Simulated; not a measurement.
# Charge state −1 of V_Li in LiMgVO4 (Cmcm)

Wanted: the geometry of V_Li at charge −1 in LiMgVO4 (Cmcm), and the states that it brings. We take a cell of 56 host atoms with 1 Li taken out.

Calculated with an electronic-structure code; plane-wave PAW DFT, PBEsol; relaxation and single points of a defect supercell at fixed charge in a uniform background.

### 1. The starting structure

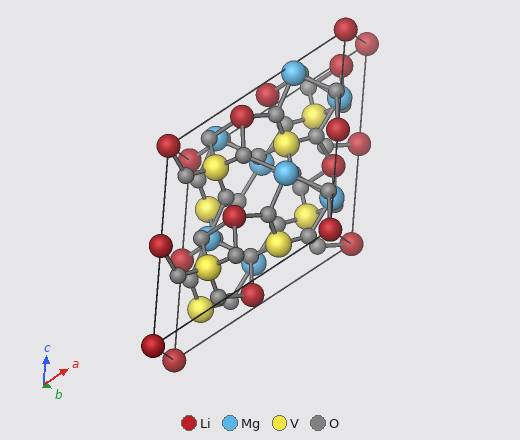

The starting structure, seen slightly off an axis (lithium red, magnesium blue, vanadium yellow, oxygen grey). Bonds to atoms that aren't drawn are left out. Some periodic images of atoms are drawn too.

The cell holds 55 atoms: 7 Li, 8 Mg, 8 V and 32 O. Cell: a = 10.594 Å, b = 8.385 Å, c = 10.248 Å, α = 68.5°, β = 47.4°, γ = 64.1°. It derives from LiMgVO4 (space group Cmcm). Nearest the centre at fractional (0.544, 0.706, 0.294): O24 at 1.93 Å, O54 at 1.93 Å, O51 at 2.08 Å, O30 at 2.08 Å, V22 at 2.64 Å, O50 at 3.08 Å, O28 at 3.08 Å, V18 at 3.12 Å. The cell carries charge −1.

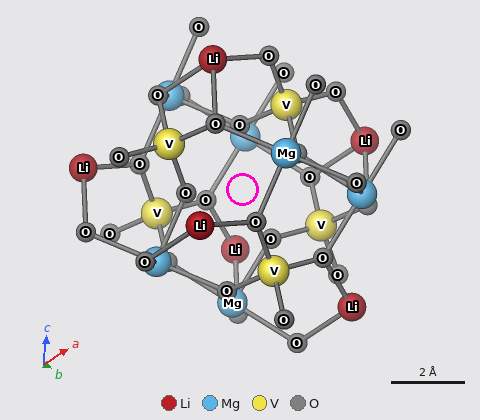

The atoms within 5 Å of the centre. A ring marks the centre wherever it is empty.

Screening for the image-charge correction: ε∞ = (3.63, 3.69, 3.60), ε0 = (12.15, 8.58, 7.38), from a response run on this crystal (DFPT, PBEsol) at that run's own cell.

The cell's shortest repeat is 8.4 Å.

### 2. Geometry, PBEsol

Random displacements of about 0.05 Å break the site symmetry at the start, so that the relaxation can reach a distorted minimum if there is one. Forces are taken at one point at (¼, ¼, ¼). The cell holds 1 electron more than the neutral one, with a uniform background that keeps it neutral on the whole.

File qm1.relax/input.yaml:

```yaml
crystal:
  lattice:
    - [0.0, 8.5717248, 6.22503206]
    - [5.61714234, 0.0, 6.22503206]
    - [5.61714234, 8.5717248, 0.0]
  atoms:
    - { symbol: Li, position: [0.4561773, 0.2938227, 0.2061773] }
    - { symbol: Li, position: [0.4561773, 0.2938227, 0.7061773] }
    - { symbol: Li, position: [0.9561773, 0.7938227, 0.2061773] }
    - { symbol: Li, position: [0.9561773, 0.7938227, 0.7061773] }
    - { symbol: Li, position: [0.0438227, 0.2061773, 0.2938227] }
    - { symbol: Li, position: [0.0438227, 0.2061773, 0.7938227] }
    - { symbol: Li, position: [0.5438227, 0.7061773, 0.7938227] }
    - { symbol: Mg, position: [0.0, 0.5, 0.0] }
    - { symbol: Mg, position: [0.0, 0.5, 0.5] }
    - { symbol: Mg, position: [0.5, 0.0, 0.0] }
    - { symbol: Mg, position: [0.5, 0.0, 0.5] }
    - { symbol: Mg, position: [0.25, 0.75, 0.25] }
    - { symbol: Mg, position: [0.25, 0.75, 0.75] }
    - { symbol: Mg, position: [0.75, 0.25, 0.25] }
    - { symbol: Mg, position: [0.75, 0.25, 0.75] }
    - { symbol: V, position: [0.30234376, 0.44765624, 0.05234376] }
    - { symbol: V, position: [0.30234376, 0.44765624, 0.55234376] }
    - { symbol: V, position: [0.80234376, 0.94765624, 0.05234376] }
    - { symbol: V, position: [0.80234376, 0.94765624, 0.55234376] }
    - { symbol: V, position: [0.19765624, 0.05234376, 0.44765624] }
    - { symbol: V, position: [0.19765624, 0.05234376, 0.94765624] }
    - { symbol: V, position: [0.69765624, 0.55234376, 0.44765624] }
    - { symbol: V, position: [0.69765624, 0.55234376, 0.94765624] }
    - { symbol: O, position: [0.35567399, 0.61446977, 0.38553023] }
    - { symbol: O, position: [0.35567399, 0.61446977, 0.88553023] }
    - { symbol: O, position: [0.85567399, 0.11446977, 0.38553023] }
    - { symbol: O, position: [0.85567399, 0.11446977, 0.88553023] }
    - { symbol: O, position: [0.25754378, 0.99245622, 0.26235582] }
    - { symbol: O, position: [0.25754378, 0.99245622, 0.76235582] }
    - { symbol: O, position: [0.75754378, 0.49245622, 0.26235582] }
    - { symbol: O, position: [0.75754378, 0.49245622, 0.76235582] }
    - { symbol: O, position: [0.24245622, 0.50754378, 0.23764418] }
    - { symbol: O, position: [0.24245622, 0.50754378, 0.73764418] }
    - { symbol: O, position: [0.74245622, 0.00754378, 0.23764418] }
    - { symbol: O, position: [0.74245622, 0.00754378, 0.73764418] }
    - { symbol: O, position: [0.36446977, 0.10567399, 0.39432601] }
    - { symbol: O, position: [0.36446977, 0.10567399, 0.89432601] }
    - { symbol: O, position: [0.86446977, 0.60567399, 0.39432601] }
    - { symbol: O, position: [0.86446977, 0.60567399, 0.89432601] }
    - { symbol: O, position: [0.14432601, 0.88553023, 0.11446977] }
    - { symbol: O, position: [0.14432601, 0.88553023, 0.61446977] }
    - { symbol: O, position: [0.64432601, 0.38553023, 0.11446977] }
    - { symbol: O, position: [0.64432601, 0.38553023, 0.61446977] }
    - { symbol: O, position: [0.48764418, 0.26235582, 0.49245622] }
    - { symbol: O, position: [0.48764418, 0.26235582, 0.99245622] }
    - { symbol: O, position: [0.98764418, 0.76235582, 0.49245622] }
    - { symbol: O, position: [0.98764418, 0.76235582, 0.99245622] }
    - { symbol: O, position: [0.01235582, 0.23764418, 0.00754378] }
    - { symbol: O, position: [0.01235582, 0.23764418, 0.50754378] }
    - { symbol: O, position: [0.51235582, 0.73764418, 0.00754378] }
    - { symbol: O, position: [0.51235582, 0.73764418, 0.50754378] }
    - { symbol: O, position: [0.13553023, 0.39432601, 0.10567399] }
    - { symbol: O, position: [0.13553023, 0.39432601, 0.60567399] }
    - { symbol: O, position: [0.63553023, 0.89432601, 0.10567399] }
    - { symbol: O, position: [0.63553023, 0.89432601, 0.60567399] }
  host:
    repeats: [1, 1, 1]
    atoms:
      - { symbol: Li, position: [0.4561773, 0.2938227, 0.2061773] }
      - { symbol: Li, position: [0.4561773, 0.2938227, 0.7061773] }
      # ... 54 more atoms of the perfect host
total_charge: -1
basis:
  ecutwfc: 420
  xc_grid: 2
hamiltonian:
  xc: pbesol
kpoints:
  mp_grid: { grid: [1, 1, 1], shift: [0.25, 0.25, 0.25] }
scf:
  occupations: { method: fixed }
  max_iter: 80
output:
  forces: true
  charged_corrections:
    epsilon: [3.63, 3.69, 3.6]
    static_epsilon: [12.15, 8.58, 7.38]
    defect_position: [0.543823, 0.706177, 0.293823]
relax:
  f_tol: 0.02
  max_steps: 80
  random_displacement: { amplitude: 0.05, seed: 5104 }
checkpoint:
  write: "../qm1.relax.run"
  compress: false
  write_wavefunctions: true
  write_every: 100000
```

The run is started by

```console
$ dft run input.yaml --threads 4 --pin off --max-ram 7536MiB --backend cpu --events-out ev --progress --plain --runs-dir out
```

Numbers of over 12 decimals in the logs are rounded to 6 here.

The program printed:

```text
[... repeated set-up lines and file paths are left out, and long positions are rounded to six places ...]
Engine: dft, aarch64-unknown-linux-gnu
Pseudopotentials: kind: paw
Pseudopotential: Li, paw, valence charge 3, recommended cutoff 420 eV (normal), Li.paw
Pseudopotential: Mg, paw, valence charge 10, recommended cutoff 420 eV (normal), Mg.paw
Pseudopotential: V, paw, valence charge 13, recommended cutoff 420 eV (normal), V.paw
Pseudopotential: O, paw, valence charge 6, recommended cutoff 420 eV (normal), O.paw
Functional definition: PBEsol
  exchange = pbesol_x
  correlation = pbesol_c
Crystal: 55 atoms, lattice volume = 599.453 Å³
Basis set: ecut = 420 eV, 11639 PW (Γ), exchange–correlation on 144×120×144 points (8 copies of the dense FFT grid, shifted against one another)
Bands: 254, of which v1, the nominal top of the filled ones, is band 199 counted from 1 (198 counted from 0)
Symmetry: 1 space group operations
k-points: 1
Non-local potential: Li, projectors of the file, l = 0: 3, l = 1: 2, l = 2: 1
Non-local potential: Mg, projectors of the file, l = 0: 3, l = 1: 2, l = 2: 1
Non-local potential: V, projectors of the file, l = 0: 3, l = 1: 2, l = 2: 3, l = 3: 1
Non-local potential: O, projectors of the file, l = 0: 2, l = 1: 2, l = 2: 1
PAW form: soft (Blöchl's): semilocal exchange-correlation on the pseudo side does not see the compensation charge
PAW frozen core: Mg, regenerated for the run's functional, and the local potential with it (the file was generated under x = pbe(κ = 0.804, μ = 0.219515), c = pbe(β = 0.066725))
PAW frozen core: V, regenerated for the run's functional, and the local potential with it (the file was generated under x = pbe(κ = 0.804, μ = 0.219515), c = pbe(β = 0.066725))
PAW frozen core: O, regenerated for the run's functional, and the local potential with it (the file was generated under x = pbe(κ = 0.804, μ = 0.219515), c = pbe(β = 0.066725))
PAW one-centre angular grid: Li, 110 points (default); XC on 64 Gauss nodes
PAW one-centre angular grid: Mg, 110 points (default); XC on 64 Gauss nodes
PAW one-centre angular grid: V, 590 points (default); XC on 64 Gauss nodes
PAW one-centre angular grid: O, 110 points (default); XC on 64 Gauss nodes
Initial density: superposition of atomic densities (neutral atoms scaled as one to the charged cell's electrons: chi_scale 0, normalization atom), corrected by the library's trained network
Initial wavefunctions: pseudopotential atomic-orbital guess
Functional: x = pbesol(κ = 0.804, μ = 0.123457), c = pbesol(β = 0.046)
SCF iter   1: F=—  HF=-57796.818614 eV  |F-HF|=—  |Δ(HF+E_count)|=         —  Δρ=1.68e-2  dr2=1.23e0  ethr=1.77e-3  ⟨swp⟩=4.0  Hψ=674  notcnv=0  defer=48
preconditioner: auto → Resta (q_TF=auto, 2.548 Å⁻¹)  ε∞=5.5  [insulator: Δε(μ)=3.137 eV  Ē_g=11.454 eV  n_scr=174 (ndim 8)  ℏωp=24.3 eV  f_vac=0.026  ε∞_Penn≈5.5]
SCF iter   2: F=—  HF=-57796.438833 eV  |F-HF|=—  |Δ(HF+E_count)|=   3.80e-1  Δρ=4.73e-3  dr2=1.26e-1  ethr=3.10e-4  ⟨swp⟩=2.0  Hψ=380  notcnv=0  defer=51
SCF iter   3: F=—  HF=-57796.423550 eV  |F-HF|=—  |Δ(HF+E_count)|=   1.53e-2  Δρ=3.88e-3  dr2=1.09e-1  ethr=3.17e-5  ⟨swp⟩=2.0  Hψ=400  notcnv=0  defer=53
SCF iter   4: F=—  HF=-57796.411776 eV  |F-HF|=—  |Δ(HF+E_count)|=   1.18e-2  Δρ=1.45e-3  dr2=1.30e-2  ethr=2.73e-5  ⟨swp⟩=2.0  Hψ=306  notcnv=0  defer=53
SCF iter   5: F=—  HF=-57796.411673 eV  |F-HF|=—  |Δ(HF+E_count)|=   1.03e-4  Δρ=1.00e-3  dr2=6.53e-3  ethr=3.27e-6  ⟨swp⟩=2.0  Hψ=309  notcnv=0  defer=53
SCF iter   6: F=—  HF=-57796.411845 eV  |F-HF|=—  |Δ(HF+E_count)|=   1.72e-4  Δρ=2.93e-4  dr2=5.86e-4  ethr=1.64e-6  ⟨swp⟩=2.0  Hψ=355  notcnv=0  defer=53
SCF iter   7: F=—  HF=-57796.411907 eV  |F-HF|=—  |Δ(HF+E_count)|=   6.22e-5  Δρ=2.78e-4  dr2=5.49e-4  ethr=1.47e-7  ⟨swp⟩=2.0  Hψ=357  notcnv=0  defer=53
SCF iter   8: F=—  HF=-57796.411878 eV  |F-HF|=—  |Δ(HF+E_count)|=   2.87e-5  Δρ=7.50e-5  dr2=4.42e-5  ethr=1.38e-7  ⟨swp⟩=2.0  Hψ=304  notcnv=0  defer=53
SCF iter   9: F=—  HF=-57796.411882 eV  |F-HF|=—  |Δ(HF+E_count)|=   4.05e-6  Δρ=4.84e-5  dr2=1.84e-5  ethr=1.11e-8  ⟨swp⟩=2.0  Hψ=305  notcnv=0  defer=53
SCF iter  10: F=-57796.411877 eV  HF=-57796.411884 eV  |F-HF|=6.70e-6  |Δ(HF+E_count)|=   1.45e-6  Δρ=3.51e-5  dr2=9.27e-6  ethr=2.51e-9  ⟨swp⟩=4.0  Hψ=650  notcnv=0
SCF 1 converged in 10 iterations: F = -57796.411877 eV  dr2 = 9.27e-6
  greatest PAW one-centre occupation: 1.000 electrons in one spin orbital (limit 2), on the Mg atom at site 11 (counted from 0), in its partial waves of l = 0
relax step   1: F+E_penalty+E_count = -57796.41187715 eV  Δ(F+E_penalty+E_count) = +0.000e0 eV  max|allowed force component| = 5.670e0 eV/Å  Δτ_max = 0.0000 Å  (10 SCF iters, dr2 threshold 1.00e-5 eV, accepted)
[... the SCF cycles and remarks between the steps are left out from here to the last step ...]
relax step   2: F+E_penalty+E_count = -57797.72948148 eV  Δ(F+E_penalty+E_count) = -1.318e0 eV  max|allowed force component| = 2.653e0 eV/Å  Δτ_max = 0.1099 Å  (7 SCF iters, dr2 threshold 1.00e-4 eV, accepted)
relax step   3: F+E_penalty+E_count = -57798.13553702 eV  Δ(F+E_penalty+E_count) = -4.061e-1 eV  max|allowed force component| = 1.618e-1 eV/Å  Δτ_max = 0.1866 Å  (8 SCF iters, dr2 threshold 1.00e-4 eV, accepted)
relax step   4: F+E_penalty+E_count = -57798.13956738 eV  Δ(F+E_penalty+E_count) = -4.030e-3 eV  max|allowed force component| = 2.055e-1 eV/Å  Δτ_max = 0.2000 Å  (10 SCF iters, dr2 threshold 1.64e-6 eV, accepted)
relax step   5: F+E_penalty+E_count = -57798.16182054 eV  Δ(F+E_penalty+E_count) = -2.225e-2 eV  max|allowed force component| = 1.651e-2 eV/Å  Δτ_max = 0.1209 Å  (9 SCF iters, dr2 threshold 2.64e-6 eV, accepted)
iter 1 solved again at ethr=2.06e-10 eV; its pass at ethr=3.10e-3 eV (dr2=8.20e-7 eV) is discarded
SCF iter   1: F=—  HF=-57798.161805 eV  |F-HF|=—  |Δ(HF+E_count)|=         —  Δρ=1.12e-5  dr2=8.20e-7  ethr=2.06e-10  ⟨swp⟩=1.0  Hψ=595  notcnv=0  defer=44
SCF iter   2: F=—  HF=-57798.161821 eV  |F-HF|=—  |Δ(HF+E_count)|=   1.56e-5  Δρ=9.89e-6  dr2=6.94e-7  ethr=2.06e-10  ⟨swp⟩=2.0  Hψ=409  notcnv=0  defer=44
SCF iter   3: F=—  HF=-57798.161821 eV  |F-HF|=—  |Δ(HF+E_count)|=   3.65e-8  Δρ=4.14e-6  dr2=1.34e-7  ethr=1.74e-10  ⟨swp⟩=2.0  Hψ=353  notcnv=0  defer=44
SCF iter   4: F=-57798.161821 eV  HF=-57798.161821 eV  |F-HF|=3.89e-8  |Δ(HF+E_count)|=   9.59e-8  Δρ=3.02e-6  dr2=6.15e-8  ethr=2.51e-11  ⟨swp⟩=4.0  Hψ=658  notcnv=0
SCF 6 converged in 4 iterations: F = -57798.161821 eV  dr2 = 6.15e-8
relax step   6: F+E_penalty+E_count = -57798.16182098 eV  Δ(F+E_penalty+E_count) = -4.330e-7 eV  max|allowed force component| = 1.650e-2 eV/Å  Δτ_max = 0.0000 Å  (4 SCF iters, accepted)
NSCF: frozen V_eff on 1 k-points
the band table was solved once a step of the walk had ended and its energy, with any forces and stress, was formed, with the checks that follow a solve (1029 applications of the Hamiltonian). They found nothing against the state; [...]
SCF converged after 4 iterations
Free energy (F): -57798.161821 eV
Harris-Foulkes:  -57798.161821 eV  (|F-HF|=3.89e-8)
Internal energy: -57798.161821 eV  (E = F + TS)
E sigma→0 (E₀):  -57798.161821 eV
Fermi energy:    5.094837 eV
--- Per-component energies (eV) ---
  E_band       = -5813.396361
  E_kinetic    = 9082.336361
  E_local      = -36500.453058  (includes V_loc(G=0)·N_el)
  E_nonlocal   = 1689.262896
  E_hartree    = 13812.276142
  E_xc         = -3687.739919
  E_vxc        = -4726.053838  (∫ρ·V_xc dr)
  E_paw        = -15933.114666  (= ΣΔE_a)
  E_vpaw       = -2983.122742  (= ΣTr[D̂ρ^β])
  E_aug_tail   = 0.081153  (compensation charges beyond the density's cutoff)
  E_ewald      = -26263.608274
  E_core_change = 2.797544  (= ΣΔE_core)
  E_smearing   = -0.000000  (= −TS)
  E_closure    = 0.000000  (closes the sum)
  E_deformation_potential = -15.403329  (in the stress; not in F)
  Σ components = -57798.161821   (vs F -57798.161821, Δ=0.00e0)
--- Forces (eV/Å), atoms counted from 1 ---
  atom   1  Li     0.00137212    -0.00146789     0.00147430
  atom   2  Li     0.00031562     0.00007700     0.00248430
  [... 14 atoms left out ...]
  atom  17  V     -0.01168974    -0.00295917    -0.00505101
  atom  18  V     -0.00187784     0.00346697     0.00275010
  [... 3 atoms left out ...]
  atom  22  V      0.00263622     0.00973284     0.00085466
  [... 1 atom left out ...]
  atom  24  O      0.00359560     0.01327715    -0.01452863
  [... 3 atoms left out ...]
  atom  28  O     -0.00501734     0.00288719     0.00104653
  [... 1 atom left out ...]
  atom  30  O      0.00170007    -0.00638675    -0.00058517
  [... 10 atoms left out ...]
  atom  41  O     -0.00287918    -0.00555647    -0.00227510
  [... 8 atoms left out ...]
  atom  50  O      0.00513538     0.00594200    -0.00141004
  atom  51  O     -0.00254480    -0.00186230     0.00055188
  [... 2 atoms left out ...]
  atom  54  O      0.00069856     0.00752554     0.01402719
  [... 1 atom left out ...]
  max |Σ_I F_I| component: 1.26e-5 eV/Å
--- Charged-cell corrections in eV (Makov–Payne, q = -1.000 e, ε = [12.150, 8.580, 7.380]) ---
  F (periodic)     = -57798.161821  (uncorrected; the corrections below are reported, never added to it)
  E_corr1          = +0.266744  (monopole, q²α_M/2ε̄L, of the cell on which ε is isotropic)
  F Makov-Payne    = -57797.895077  (F + E_corr1; no measured alignment; for a localised charge, not one spread in a band: unchecked)
  no potential alignment in this run, which stands beside a crystal: run the host's input off dft write-host-input, and read the two finished runs by dft place-levels (neither reads a slab, a wire or a sheet, whose cell leaves a vacuum)
--- Band table (eV) ---
  k-point 0: bands = ["-66.9411", "-66.9393", "-66.9160", "-66.9146", [... 246 left out ...] "14.9167", "14.9906", "15.2367", "15.4618"]
--- Relaxed structure (6 steps of the walk, 6 accepted, 0 SCFs on fresh bases) ---
  F+E_penalty+E_count = -57798.16182098 eV   max|allowed force component| = 1.650e-2 eV/Å
  atoms:
    - { symbol: Li, position: [0.457527, 0.292662, 0.206031] }
    - { symbol: Li, position: [0.456903, 0.295151, 0.703838] }
    [... 14 atoms left out ...]
    - { symbol: V, position: [0.300233, 0.446351, 0.553199] }
    - { symbol: V, position: [0.803795, 0.949875, 0.049593] }
    [... 3 atoms left out ...]
    - { symbol: V, position: [0.696389, 0.553727, 0.445964] }
    [... 1 atom left out ...]
    - { symbol: O, position: [0.345385, 0.609860, 0.389957] }
    [... 3 atoms left out ...]
    - { symbol: O, position: [0.255643, 0.994369, 0.260489] }
    [... 1 atom left out ...]
    - { symbol: O, position: [0.770212, 0.479875, 0.261828] }
    [... 10 atoms left out ...]
    - { symbol: O, position: [0.144361, 0.885253, 0.613694] }
    [... 8 atoms left out ...]
    - { symbol: O, position: [0.510945, 0.739368, 0.005302] }
    - { symbol: O, position: [0.512342, 0.737922, 0.519828] }
    [... 2 atoms left out ...]
    - { symbol: O, position: [0.640204, 0.904665, 0.095229] }
    [... 1 atom left out ...]
```

Wall time 50 s (4 threads of Arm Neoverse V1, shared host); peak memory 1.2 GiB.

Step by step:

```
step  energy less that of the first step (eV)  largest force component (eV/Å)
   1                                   0.0000                          5.6697
   2                                  -1.3176                          2.6533
   3                                  -1.7237                          0.1618
   4                                  -1.7277                          0.2055
   5                                  -1.7499                          0.0165
   6                                  -1.7499                          0.0165
```

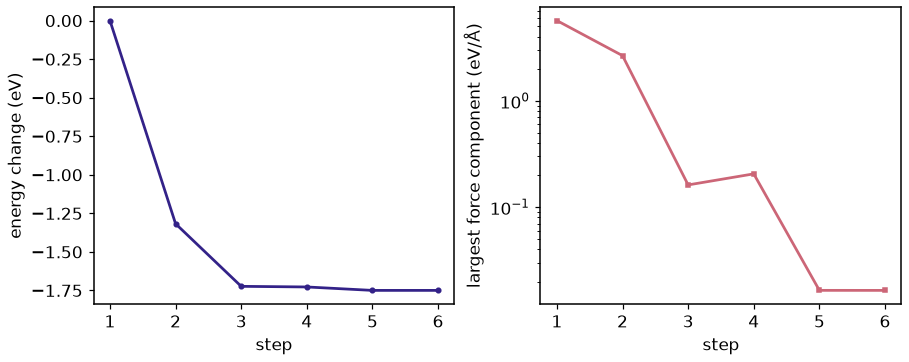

Energy and largest force along the relaxation.

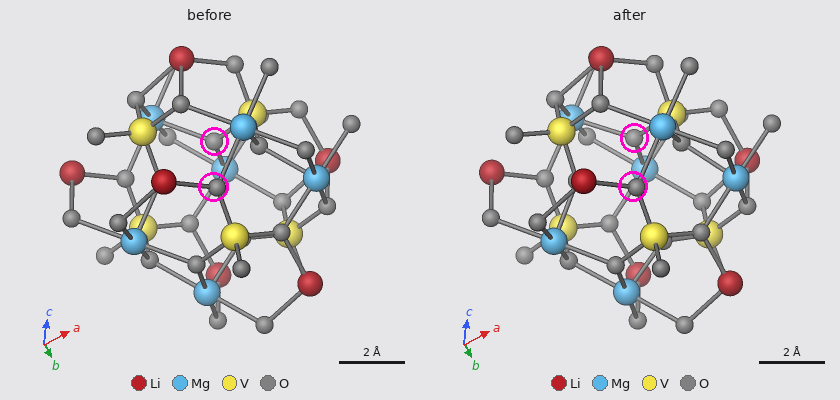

Before and after: the atoms that start within 5 Å of the centre. O51, which moves most, is ringed if it is among them. A ring with no atom in it marks the empty centre.

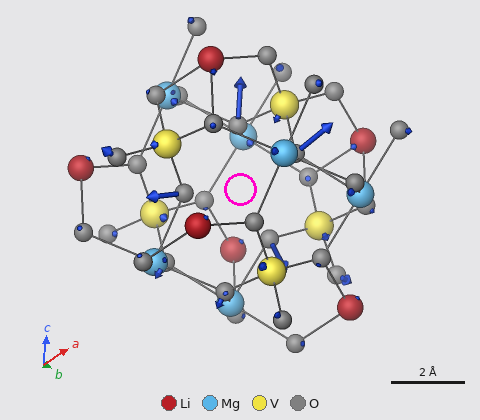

Displacements in the relaxation from the typed sites near the centre, exaggerated, the mean shift taken out; the longest in the cell stands for 0.13 Å. A ring marks the centre wherever it is empty.

The atoms that moved most (Å, from the sites as typed, ahead of the random displacement, the mean shift of all atoms taken out):

```
atom      dx      dy      dz  length
 O51   0.073   0.105   0.001   0.128
 O30  -0.071   0.104   0.000   0.126
 O24   0.001  -0.050  -0.094   0.106
 O54   0.002  -0.049   0.093   0.105
 Li5   0.072  -0.025   0.000   0.076
 Li7  -0.066  -0.025   0.000   0.071
 O53   0.001   0.002  -0.043   0.044
 O27   0.001   0.000   0.042   0.042
```

The largest force component ends at 0.0165 eV/Å, within the tolerance of 0.02 eV/Å. The energy fell by 1.75 eV, counted from the randomly displaced start.

The atoms nearest to the centre after the run:

| atom | distance (Å) |
| --- | --- |
| O24 | 2.034 |
| O54 | 2.034 |
| O51 | 2.208 |
| O30 | 2.209 |
| V22 | 2.612 |
| O28 | 3.106 |
| O50 | 3.106 |
| V17 | 3.137 |
| V18 | 3.138 |
| O36 | 3.194 |
| O41 | 3.194 |

(Part 1 of 2 ends here.)

[Logs are printed without paths, hosts, clocks, repeated set-up lines and the standing remarks that a program may print on its own settings, such as how far it seeks lower states.]

[Hosts, paths, dates, database ids (printed as entryN), source tags and the programs' standing remarks are cut or masked in the printed files.]

[A defect's name tells the site on which it was built; relaxed atoms can leave that site.]

[For some hosts the program warned that the k-mesh of the response run may be too coarse for force constants and the static dielectric constant; such warnings are not shown here.]
